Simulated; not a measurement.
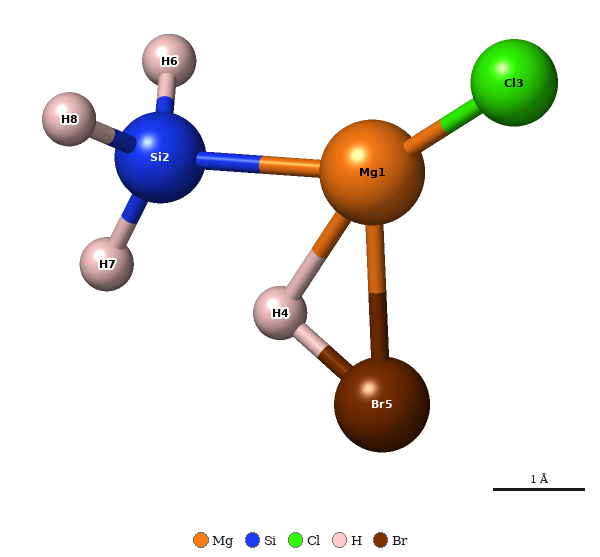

The structure as given in the input (ball-and-stick view, seen at a tilt; atoms are numbered from 1 in the order of the input). Sticks mark near contacts. Bond lengths as drawn: Br–H 1.55 Å, Br–Mg 2.67 Å, Cl–Mg 2.19 Å, H–Mg 2.12 Å, H–Si 1.49 to 1.50 Å and Mg–Si 2.65 Å.

# MgSiH4BrCl: single-point calculation

MgSiH4BrCl, computed with RKS wB97X-V/def2-TZVPP.

The geometry is a transition state. The reaction was set up to form Mg1–Br5 and Si2–H4 and to break Mg1–Si2 and H4–Br5 (atoms counted from 1 in the order of the input); sticks are drawn by distance alone. The geometry comes from this level: PBE0-D4/def2-TZVP.

Input file
```yaml
crystal:
  periodic: [false, false, false]
  atoms:
    - {symbol: Mg, position_ang: [-0.854952, -1.041245, -0.700846]}
    - {symbol: Si, position_ang: [0.916153, 0.242740, 0.794055]}
    - {symbol: Cl, position_ang: [-1.701114, -2.948396, -1.354255]}
    - {symbol: H, position_ang: [-0.583745, 1.060443, -0.567199]}
    - {symbol: Br, position_ang: [-1.726268, 1.325331, -1.579978]}
    - {symbol: H, position_ang: [2.273306, -0.246410, 0.413784]}
    - {symbol: H, position_ang: [1.004768, 1.737018, 0.776207]}
    - {symbol: H, position_ang: [0.671852, -0.129582, 2.218232]}
basis:
  gaussian: {orbitals: def2-TZVPP}
hamiltonian: {xc: {name: wB97X-V}}
```

Hardware: 8 threads of AMD EPYC, 31 GiB of memory available, shared host.

Command:
```bash
dft run in.yaml --threads 8 --pin off --events-out ev --progress --plain --max-ram 19148MiB
```

The program's output
```
Functional definition: wB97X-V
  name "wB97X-V"
  cite "Mardirossian & Head-Gordon, Phys. Chem. Chem. Phys. 16, 9904 (2014) doi:10.1039/C3CP54374A"
  cite "Becke, J. Chem. Phys. 107, 8554 (1997) doi:10.1063/1.475007"
  cite "Vydrov & Van Voorhis, J. Chem. Phys. 133, 244103 (2010) doi:10.1063/1.3521275"
  parameter omega = 0.3/bohr
  parameter cx = 0.167
  parameter cx1 = 0.603
  parameter cx2 = 1.194
  parameter css0 = 0.556
  parameter css1 = -0.257
  parameter cos0 = 1.219
  parameter cos1 = -1.850
  parameter b = 6.0
  parameter c = 0.01
  exchange = spin_sum(e_x_unif_sr(omega)*poly(b97_u_x, 1 - cx, cx1, cx2)) + cx*exact_x_sr(omega) + exact_x_lr(omega)
  correlation = spin_sum(e_c_pw_same_spin*poly(b97_u_same, css0, css1))
      + integral(e_c_pw_opposite_spin*poly(b97_u_opposite, cos0, cos1)) + vv10(b, c)
1538 factors; their error is unknown
301 factors; integrals over basis functions are off by at most 2.4e-5 eV
mean field evaluation 1: about -95946.4325 eV, gradient 2.1e1 eV
mean field evaluation 2: about -95947.5372 eV, gradient 1.5e1 eV
mean field evaluation 4: about -95947.9820 eV, gradient 6.3e-1 eV
mean field evaluation 8: about -95948.3087 eV, gradient 3.2e-1 eV
mean field evaluation 16: about -95948.3088 eV, gradient 2.8e-5 eV
mean field -95948.30880826 eV, -3526.0353126040 hartree, gradient 2.8e-5 eV, S^2 0.000000; 0 other end points of the search recorded, 0 dependent functions left out
reference -95948.30880593 eV, -3526.0353125183 hartree; 41, 41 occupied and 179, 179 virtual orbitals, 1538 factors
Total energy: -95948.30880593 eV, -3526.0353125183 hartree
```

Summary

| quantity | value |
| --- | --- |
| outcome | converged |
| total energy | −95948.3088 eV |
| SCF solution under orbital rotations | stable |
| wall time | 1.6 s (CPU time 11 s) |
| peak memory | 0.76 GiB |
